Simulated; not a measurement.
# 1T-CrI₂ monolayer: density of states by spin

1T-CrI₂ monolayer, with a = 3.857 Å in the plane. Computed with LDA (a plane-wave cutoff of 420 eV and 12 × 12 × 1 k-points). Moments: Cr 3.5 μB, on a single atom of the cell. Other orders can lie lower. The curves are smoothed (Gaussian, σ = 0.16 eV).

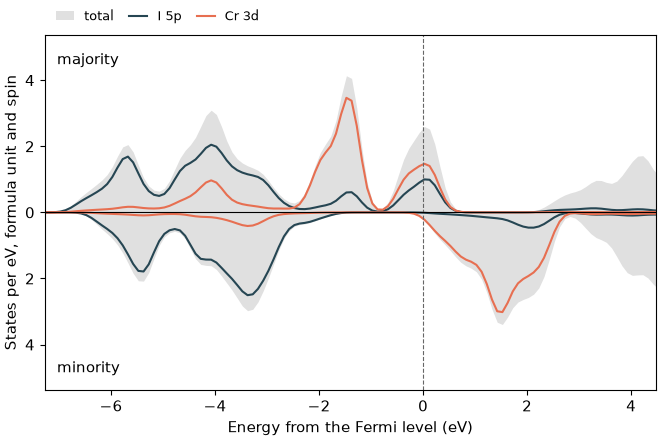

Filled majority states outnumber filled minority ones by 4.00 per formula unit: that is the net spin moment in μB. At the Fermi level the two spins have 2.6 (majority) and 0.21 (minority) states per eV and formula unit. Majority states prevail there. Averaged over filled and empty states, the Cr 3d states of the two spins are centred at −2.0 and 0.8 eV, an exchange splitting of 2.8 eV. A measurement may find a gap here, which a calculation loses easily through its functional, its magnetic order or a cell that keeps atoms alike.

The run has no spin–orbit coupling, which matters for I.

The run (SCF, states at listed k-points, fields at the nuclei and DOS, LDA, spin-polarised, CrI2, 3 atoms, k-mesh 12×12×1, cutoff 420 eV) took 40 s on 4 threads of AMD EPYC 7R43 (Zen 3), shared host.
